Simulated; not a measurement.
# N_O (−1) in a 52-atom cell of Ba3V2O8 (R-3m), part 2 of 2

Aim: the structure, spin and electronic states of N_O in Ba3V2O8 (R-3m) with charge −1. The model is a cell of 52 host atoms with 1 O taken out and 1 N put in.

Plane-wave PAW DFT, PBEsol; relaxation and single points of a defect supercell at fixed charge in a uniform background.

So far: The structure; Relaxation, PBEsol.

## (3) Levels and charges at this geometry

Level of this step: plane-wave PAW DFT, PBEsol; single point of a charged defect supercell on the structure relaxed with PBEsol.

Defect states can disperse in a cell of this size, so the energy is taken again at a 2×2×2 shifted mesh, on the relaxed structure. This run also reports how far each state near the gap is spread.

The sampling is now a 2×2×2 shifted mesh.

Contents of qm1.point/input.yaml:

```yaml
crystal:
  checkpoint: "../qm1.relax.run"
  host: checkpoint
total_charge: -1
basis:
  ecutwfc: 420
  xc_grid: 2
hamiltonian:
  xc: pbesol
kpoints:
  mp_grid: { grid: [2, 2, 2], shift: [0.5, 0.5, 0.5] }
scf:
  occupations: { method: fermi_dirac, width: 0.01 }
  max_iter: 100
output:
  forces: true
  eigenvalues: true
  charged_corrections:
    epsilon: [4.01, 4.01, 4.07]
    static_epsilon: [36.75, 36.75, 11.05]
    defect_position: [0.378549, 0.636607, 0.696472]
  eigenstates: { localisation: true }
  populations: true
  band_densities: [{ bands: [v1, v1] }, { bands: [c1, c1] }]
  write_density: true
  write_potential: true
  volumetric_format: npy
  elf: true
checkpoint:
  read: "../qm1.relax.run"
  write: "../qm1.point.run"
  compress: false
  write_wavefunctions: false
  write_every: 100000
```

Run with:

```
> dft run input.yaml --threads 4 --pin off --max-ram 6594MiB --backend cpu --events-out ev --progress --plain --runs-dir out
```

Numbers of over 12 decimals in the logs are rounded to 6 here.

Output:

```text
[...]
crystal.checkpoint: the structure is that of <dir>, a `relax` run, at its step 9: its result, under pbesol at a charge of -1 e; 52 atoms read, 0 with a starting moment; crystal.structure_sha256 for this input is
[...]
Crystal: 52 atoms, lattice volume = 803.949 Å³
Basis set: ecut = 420 eV, 15673 PW (Γ), exchange–correlation on 160×160×108 points (8 copies of the dense FFT grid, shifted against one another)
Bands: 260, of which v1, the nominal top of the filled ones, is band 208 counted from 1 (207 counted from 0)
Symmetry: 1 space group operations
[...]
k-points: 4 of 8 (time reversal used)
[...]
SCF iter   7: F=-111258.882899 eV  HF=-111258.882899 eV  |F-HF|=1.51e-9  |Δ(HF+E_count)|=   2.81e-8  Δρ=1.13e-6  dr2=1.13e-8  ethr=2.40e-11  ⟨swp⟩=12.0  Hψ=6771  notcnv=0
SCF 1 converged in 7 iterations: F = -111258.882899 eV  dr2 = 1.13e-8
[...]
SCF converged after 7 iterations
Free energy (F): -111258.882899 eV
[...]
Internal energy: -111258.882899 eV  (E = F + TS)
E sigma→0 (E₀):  -111258.882899 eV
Fermi energy:    9.573184 eV
[...]
--- Forces (eV/Å), atoms counted from 1 ---
  atom   1  Ba    -0.09610518     0.04059092    -0.01408138
  atom   2  Ba     0.11150367    -0.06146539     0.01247752
  [... 11 atoms left out ...]
  atom  14  Ba    -0.09297675     0.05335819    -0.00046929
  [... 2 atoms left out ...]
  atom  17  V      0.07684448    -0.00474709     0.03956510
  [... 1 atom left out ...]
  atom  19  O     -0.06918534     0.04509859    -0.00880621
  [... 1 atom left out ...]
  atom  21  O     -0.00955960     0.01187154     0.01054136
  atom  22  N     -0.03147860     0.01653866     0.01034471
  atom  23  O     -0.08211061     0.02189870    -0.10946906
  [... 17 atoms left out ...]
  atom  41  Ba     0.11276590    -0.07026849     0.00489167
  atom  42  Ba    -0.01801187    -0.02406053     0.00240790
  [... 6 atoms left out ...]
  atom  49  O     -0.07058723     0.04180355    -0.10602335
  [... 3 atoms left out ...]
  max |Σ_I F_I| component: 2.64e-5 eV/Å
[...]
F Makov-Payne    = n/a  (the rows are of the electrons' constant alone; dft place-levels tells what screens the charge)
[...]
--- Band table (eV) ---
[...]
[... further k-points left out ...]
--- Löwdin populations: 52 sites ---
  site symbol       q [e]
     0     Ba      8.2404
     1     Ba      8.2374
  [... 11 atoms left out ...]
    13     Ba      8.2399
  [... 2 atoms left out ...]
    16      V     11.9130
  [... 1 atom left out ...]
    18      O      6.9132
  [... 1 atom left out ...]
    20      O      6.9524
    21      N      6.0768
    22      O      6.9551
  [... 17 atoms left out ...]
    40     Ba      8.2411
    41     Ba      8.2280
  [... 6 atoms left out ...]
    48      O      6.8582
  [... 3 atoms left out ...]
  spilling = 0.010122 (of n_electrons = 416.000000)
--- Band densities, each state counted as filled ---
  window                                       electrons  max residual (eV)  cut levels
  bands: [v1, v1]                               2.000000             2.4e-9           0
  bands: [c1, c1]                               2.000000             8.9e-5           0
```

Elapsed: 66 s, on 4 threads of Arm Neoverse V1, shared host; peak memory 3.9 GiB.

In the SCF lines HF is the Harris–Foulkes energy and dr2 the Hartree energy of the density residual, in eV; the loop may stop once dr2 is under the threshold and the program's other checks hold. Hψ counts applications of the Hamiltonian.

Under PBEsol at a 2×2×2 shifted mesh the largest force component on this structure is 0.11 eV/Å, so it isn't at rest in these settings.

States next to the filling edge at the first k-point, on the run's own zero (eigenstates.tsv). The participation number counts the atoms that a state is spread over, of 52; bands count from 0.

```
spin  band  energy (eV)  occupation  participation  largest share on  share
both   202        6.909        2.00           25.3               O32   0.07
both   203        6.965        2.00           21.2               O33   0.12
both   204        7.179        2.00            4.5               O19   0.38
both   205        7.564        2.00            3.0               N22   0.55
both   206        7.923        2.00            3.2               N22   0.53
both   207        8.236        2.00            3.0               N22   0.53
both   208       10.900        0.00           12.8               V44   0.17
both   209       10.925        0.00           13.1               V30   0.17
both   210       10.993        0.00           11.4               V44   0.18
both   211       11.080        0.00           12.6               V18   0.14
both   212       11.115        0.00           11.0               V44   0.18
```

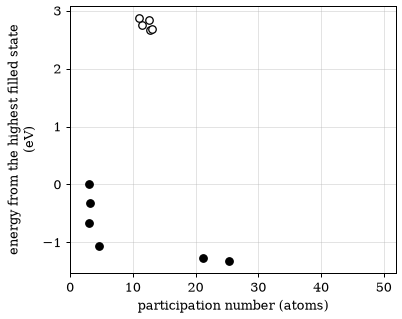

States next to the filling edge at the first k-point: energy against spread. Filled marks are occupied, open marks empty.

Under PBEsol at the first k-point of a 2×2×2 shifted mesh, the highest filled state is spread over 3 of 52 atoms, and the lowest empty one, 2.66 eV above it, is spread over 13 of 52 atoms.

Valence electrons by atom (Löwdin), nearest atoms first, with the excess over far atoms of the same element, which can also hold differences between inequivalent host sites (the log counts sites from 0):

```
atom  distance from the centre (Å)  electrons  excess
 N22                          0.07      6.077       -
 V17                          1.71     11.913   0.126
Ba42                          2.61      8.228  -0.008
Ba41                          2.77      8.241   0.005
 O19                          2.77      6.913   0.069
 O21                          2.82      6.952   0.108
Ba14                          2.83      8.240   0.004
 O23                          2.84      6.955   0.111
```

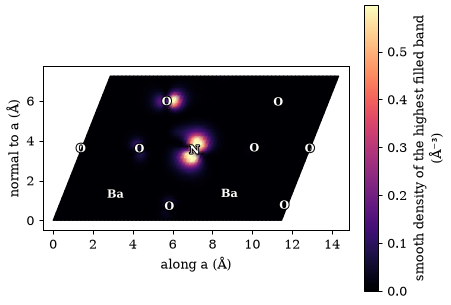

Smooth density of the highest filled band in the ac plane at fractional y = 0.636, through the centre, with atoms of Ba and O and N within 0.45 Å of it.

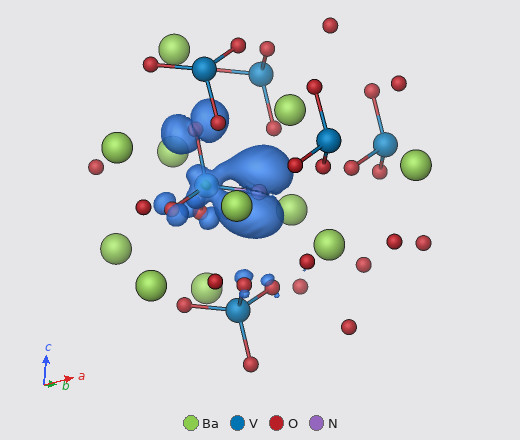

Surface of smooth density of the highest filled band = 0.036 Å⁻³, which holds about 70 % of the integral of its size. Atoms within 5.5 Å of the centre are drawn.

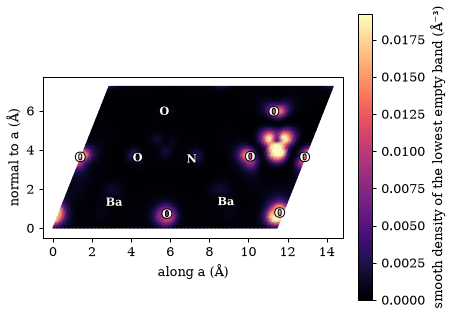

Smooth density of the lowest empty band in the ac plane at fractional y = 0.636, through the centre, with atoms of Ba and O and N within 0.45 Å of it.

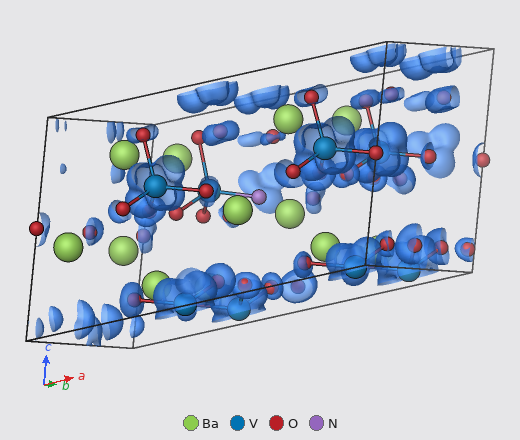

Surface of smooth density of the lowest empty band = 0.0075 Å⁻³, which holds about 70 % of the integral of its size. Bonds to atoms that aren't drawn are left out.

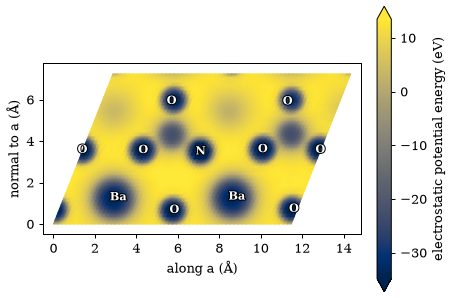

Electrostatic potential energy in the ac plane at fractional y = 0.636, through the centre, with atoms of Ba and O and N within 0.45 Å of it. With pseudopotentials it is smooth inside the atoms' cores, unlike the true potential.

## (4) One more run at this charge

The first relaxation is repeated from another random start, with a change in its input.

Contents of qm1.try1/input.yaml:

```yaml
crystal:
  lattice:
    - [-5.73636774, 9.93568037, 0.0]
    - [-11.47273548, 0.0, 0.0]
    - [-2.86818387, 1.65594673, 7.05283613]
  atoms:
    - { symbol: Ba, position: [0.39751789, 0.39751789, 0.61489268] }
    - { symbol: Ba, position: [0.10248211, 0.10248211, 0.38510732] }
    - { symbol: Ba, position: [0.0, 0.0, 0.0] }
    - { symbol: V, position: [0.20357983, 0.20357983, 0.77852102] }
    - { symbol: V, position: [0.29642017, 0.29642017, 0.22147898] }
    - { symbol: O, position: [0.16346108, 0.16346108, 0.01923353] }
    - { symbol: O, position: [0.33653892, 0.33653892, 0.98076647] }
    - { symbol: O, position: [0.13603319, 0.37974176, 0.6963837] }
    - { symbol: O, position: [0.37974176, 0.13603319, 0.6963837] }
    - { symbol: O, position: [0.13603319, 0.13603319, 0.6963837] }
    - { symbol: O, position: [0.36396681, 0.12025824, 0.3036163] }
    - { symbol: O, position: [0.36396681, 0.36396681, 0.3036163] }
    - { symbol: O, position: [0.12025824, 0.36396681, 0.3036163] }
    - { symbol: Ba, position: [0.39751789, 0.89751789, 0.61489268] }
    - { symbol: Ba, position: [0.10248211, 0.60248211, 0.38510732] }
    - { symbol: Ba, position: [0.0, 0.5, 0.0] }
    - { symbol: V, position: [0.20357983, 0.70357983, 0.77852102] }
    - { symbol: V, position: [0.29642017, 0.79642017, 0.22147898] }
    - { symbol: O, position: [0.16346108, 0.66346108, 0.01923353] }
    - { symbol: O, position: [0.33653892, 0.83653892, 0.98076647] }
    - { symbol: O, position: [0.13603319, 0.87974176, 0.6963837] }
    - { symbol: "N", position: [0.37974176, 0.63603319, 0.6963837] }
    - { symbol: O, position: [0.13603319, 0.63603319, 0.6963837] }
    - { symbol: O, position: [0.36396681, 0.62025824, 0.3036163] }
    - { symbol: O, position: [0.36396681, 0.86396681, 0.3036163] }
    - { symbol: O, position: [0.12025824, 0.86396681, 0.3036163] }
    - { symbol: Ba, position: [0.89751789, 0.39751789, 0.61489268] }
    - { symbol: Ba, position: [0.60248211, 0.10248211, 0.38510732] }
    - { symbol: Ba, position: [0.5, 0.0, 0.0] }
    - { symbol: V, position: [0.70357983, 0.20357983, 0.77852102] }
    - { symbol: V, position: [0.79642017, 0.29642017, 0.22147898] }
    - { symbol: O, position: [0.66346108, 0.16346108, 0.01923353] }
    - { symbol: O, position: [0.83653892, 0.33653892, 0.98076647] }
    - { symbol: O, position: [0.63603319, 0.37974176, 0.6963837] }
    - { symbol: O, position: [0.87974176, 0.13603319, 0.6963837] }
    - { symbol: O, position: [0.63603319, 0.13603319, 0.6963837] }
    - { symbol: O, position: [0.86396681, 0.12025824, 0.3036163] }
    - { symbol: O, position: [0.86396681, 0.36396681, 0.3036163] }
    - { symbol: O, position: [0.62025824, 0.36396681, 0.3036163] }
    - { symbol: Ba, position: [0.89751789, 0.89751789, 0.61489268] }
    - { symbol: Ba, position: [0.60248211, 0.60248211, 0.38510732] }
    - { symbol: Ba, position: [0.5, 0.5, 0.0] }
    - { symbol: V, position: [0.70357983, 0.70357983, 0.77852102] }
    - { symbol: V, position: [0.79642017, 0.79642017, 0.22147898] }
    - { symbol: O, position: [0.66346108, 0.66346108, 0.01923353] }
    - { symbol: O, position: [0.83653892, 0.83653892, 0.98076647] }
    - { symbol: O, position: [0.63603319, 0.87974176, 0.6963837] }
    - { symbol: O, position: [0.87974176, 0.63603319, 0.6963837] }
    - { symbol: O, position: [0.63603319, 0.63603319, 0.6963837] }
    - { symbol: O, position: [0.86396681, 0.62025824, 0.3036163] }
    - { symbol: O, position: [0.86396681, 0.86396681, 0.3036163] }
    - { symbol: O, position: [0.62025824, 0.86396681, 0.3036163] }
  host:
    repeats: [2, 2, 1]
    atoms:
      - { symbol: Ba, position: [0.79503577, 0.79503577, 0.61489268] }
      - { symbol: Ba, position: [0.20496423, 0.20496423, 0.38510732] }
      # ... 11 more atoms of the perfect host
total_charge: -1
basis:
  ecutwfc: 420
  xc_grid: 2
hamiltonian:
  xc: pbesol
kpoints:
  mp_grid: { grid: [1, 1, 1] }
scf:
  occupations: { method: fixed }
  max_iter: 100
output:
  forces: true
  charged_corrections:
    epsilon: [4.01, 4.01, 4.07]
    static_epsilon: [36.75, 36.75, 11.05]
    defect_position: [0.378549, 0.636607, 0.696472]
relax:
  f_tol: 0.03
  max_steps: 40
  random_displacement: { seed: 410, amplitude: 0.1 }
```

Output:

```text
[...]
Crystal: 52 atoms, lattice volume = 803.949 Å³
Basis set: ecut = 420 eV, 15673 PW (Γ), exchange–correlation on 160×160×108 points (8 copies of the dense FFT grid, shifted against one another)
Bands: 260, of which v1, the nominal top of the filled ones, is band 208 counted from 1 (207 counted from 0)
Symmetry: 1 space group operations
k-points: 1
[...]
SCF iter   1: F=—  HF=-111255.116299 eV  |F-HF|=—  |Δ(HF+E_count)|=         —  Δρ=1.74e-2  dr2=2.39e0  ethr=1.77e-3  ⟨swp⟩=5.0  Hψ=777  notcnv=0  defer=49
[...]
SCF iter  10: F=-111254.450229 eV  HF=-111254.450236 eV  |F-HF|=6.97e-6  |Δ(HF+E_count)|=   8.73e-7  Δρ=3.50e-5  dr2=1.12e-5  ethr=5.41e-9  ⟨swp⟩=4.0  Hψ=888  notcnv=0
SCF 1 converged in 10 iterations: F = -111254.450229 eV  dr2 = 1.12e-5
[...]
relax step   1: F+E_penalty+E_count = -111254.45022891 eV  Δ(F+E_penalty+E_count) = +0.000e0 eV  max|allowed force component| = 5.876e0 eV/Å  Δτ_max = 0.0000 Å  (10 SCF iters, dr2 threshold 2.25e-5 eV, accepted)
[...]
relax step   2: F+E_penalty+E_count = -111258.21984177 eV  Δ(F+E_penalty+E_count) = -3.770e0 eV  max|allowed force component| = 2.627e0 eV/Å  Δτ_max = 0.1971 Å  (8 SCF iters, dr2 threshold 1.00e-4 eV, accepted)
[...]
relax step   5: F+E_penalty+E_count = -111259.39233310 eV  Δ(F+E_penalty+E_count) = -2.282e-2 eV  max|allowed force component| = 1.394e-1 eV/Å  Δτ_max = 0.0426 Å  (11 SCF iters, accepted)
[...]
relax step  10: F+E_penalty+E_count = -111259.39738504 eV  Δ(F+E_penalty+E_count) = -2.957e-3 eV  max|allowed force component| = 1.711e-2 eV/Å  Δτ_max = 0.0144 Å  (9 SCF iters, accepted)
NSCF: frozen V_eff on 1 k-points
[...]
SCF converged after 9 iterations
Free energy (F): -111259.397385 eV
[...]
Internal energy: -111259.397385 eV  (E = F + TS)
E sigma→0 (E₀):  -111259.397385 eV
Fermi energy:    8.217734 eV
[...]
--- Forces (eV/Å), atoms counted from 1 ---
  atom   1  Ba    -0.00257637     0.00132303     0.00216312
  atom   2  Ba     0.00184528     0.00076768    -0.00029487
  [... 11 atoms left out ...]
  atom  14  Ba    -0.00352424     0.00218824     0.00045020
  [... 2 atoms left out ...]
  atom  17  V      0.00539650    -0.01710611     0.00746872
  [... 1 atom left out ...]
  atom  19  O     -0.00106278     0.00036657    -0.00059249
  [... 1 atom left out ...]
  atom  21  O      0.00298030     0.00128262     0.00311326
  atom  22  N     -0.00096043     0.00972524    -0.01014417
  atom  23  O     -0.00244133    -0.00151222     0.00024159
  [... 10 atoms left out ...]
  atom  34  O      0.00275976     0.00619123     0.00414473
  [... 6 atoms left out ...]
  atom  41  Ba     0.00311963     0.00129321     0.00137403
  atom  42  Ba    -0.00144155     0.00020411     0.00325438
  [... 10 atoms left out ...]
  max |Σ_I F_I| component: 7.43e-5 eV/Å
[...]
--- Band table (eV) ---
[...]
--- Relaxed structure (10 steps of the walk, 7 accepted, 0 SCFs on fresh bases) ---
  F+E_penalty+E_count = -111259.39738504 eV   max|allowed force component| = 1.711e-2 eV/Å
  atoms:
    - { symbol: Ba, position: [0.391692, 0.406292, 0.615861] }
    - { symbol: Ba, position: [0.102854, 0.103629, 0.387660] }
    [... 11 atoms left out ...]
    - { symbol: Ba, position: [0.392665, 0.891774, 0.615132] }
    [... 2 atoms left out ...]
    - { symbol: V, position: [0.204372, 0.703221, 0.775663] }
    [... 1 atom left out ...]
    - { symbol: O, position: [0.172118, 0.657601, 0.023509] }
    [... 1 atom left out ...]
    - { symbol: O, position: [0.134802, 0.884202, 0.691470] }
    - { symbol: N, position: [0.376661, 0.638457, 0.687458] }
    - { symbol: O, position: [0.134690, 0.630523, 0.697299] }
    [... 10 atoms left out ...]
    - { symbol: O, position: [0.636592, 0.377220, 0.698468] }
    [... 6 atoms left out ...]
    - { symbol: Ba, position: [0.602980, 0.603636, 0.386506] }
    - { symbol: Ba, position: [0.483949, 0.507759, -0.005655] }
    [... 10 atoms left out ...]
```

Run time: 56 s. Hardware: 4 threads; peak memory 1 GiB; 3.5 min of CPU time.

The change under test: another random start. Keys that steer the run, such as step limits, occupations and the start, can differ too, as the input shows.

Step by step:

```
step  energy less that of the first step (eV)  largest force component (eV/Å)
   1                                   0.0000                          5.8765
   2                                  -3.7696                          2.6269
   3                                  -4.9193                          0.2114
   4                                  -4.8009                          0.4238
   5                                  -4.9421                          0.1394
   6                                  -4.9431                          0.0587
   7                                  -4.9398                          0.0517
   8                                  -4.9442                          0.0381
   9                                  -4.9433                          0.0633
  10                                  -4.9472                          0.0171
```

Relaxation steps 4, 7, 9 were tried and not accepted.

The atoms that moved most (Å, from the sites as typed, ahead of the random displacement, the mean shift of all atoms taken out):

```
atom      dx      dy      dz  length
Ba42   0.027  -0.169  -0.040   0.176
Ba14   0.101  -0.048   0.002   0.112
 O19   0.013   0.093   0.030   0.098
 Ba1  -0.062  -0.057   0.007   0.084
 N22   0.023  -0.046  -0.063   0.081
 O23   0.076  -0.012   0.007   0.077
 O33  -0.050   0.058  -0.004   0.077
 O32   0.072  -0.016   0.014   0.075
```

With the change (another random start) the relaxation ends 0.000 eV below the first, level with it.

From the caveats of place-levels on the PBEsol run of this state at a 2×2×2 shifted mesh, each cut to its opening words:

- charge −1: how wide its charge is, is not read beside other atoms or cores, and a band state would take no correction
- charge −1: its displacements don't fall off away from the defect: farther atoms stand 0.029 Å off the host's places

The relaxation ends 95 meV an atom lower than the displaced start, with a largest force component of 0.017 eV/Å.

## (5) Outcome

```yaml
charge: −1
total_moment: none, the run has no spin polarisation
energy_gained_in_the_first_finished_relaxation_of_this_state_as_set_up: 2.34 eV, from the randomly displaced start
largest_displacement_from_the_ideal_sites: 0.17 Å
neighbours_of_n22: V 1.69, Ba 2.68, Ba 2.75, O 2.79, O 2.80, O 2.80, Ba 2.83, Ba 2.84 Å
correction_by_place_levels_image_charge_and_alignment_pbesol: 0.11 eV
move_of_n22_off_its_site: 0.08 Å
highest_filled_state_at_the_first_k_point: spread over 3 of 52 atoms
lowest_empty_state_at_the_first_k_point: 2.66 eV above it, spread over 13 of 52 atoms
```

In words: At charge −1 the cell relaxes by 2.34 eV from its start (a figure that depends in part on that start) in its first finished relaxation; after the last one (PBEsol) atoms stand up to 0.17 Å from the ideal sites; at the first k-point the highest filled state is spread over 3 of 52 atoms and the lowest empty one lies 2.66 eV above it. place-levels (PBEsol) holds charge −1 at 0 μB, and puts (0/−1) at 1.19 eV above the valence top, with a gap of 3.75 eV. The energy fell by 2.342 eV from the randomly displaced start; against the sites as typed, Ba42 ends farthest off, by 0.17 Å, once the mean shift is taken out. With the change (another random start) the relaxation ends 0.000 eV below the first, level with it. Keep in mind: the images are only 7.8 Å apart; PBEsol makes the gap too small and tends to spread out bound carriers; spin–orbit coupling, which can matter with heavy atoms, is left out; force components of up to 0.11 eV/Å remain in a run at the final settings.

[Logs are printed without paths, hosts, clocks, repeated set-up lines and the standing remarks that a program may print on its own settings, such as how far it seeks lower states.]

[Hosts, paths, dates, database ids (printed as entryN), source tags and the programs' standing remarks are cut or masked in the printed files.]

[A defect's name tells the site on which it was built; relaxed atoms can leave that site.]

[For some hosts the program warned that the k-mesh of the response run may be too coarse for force constants and the static dielectric constant; such warnings are not shown here.]
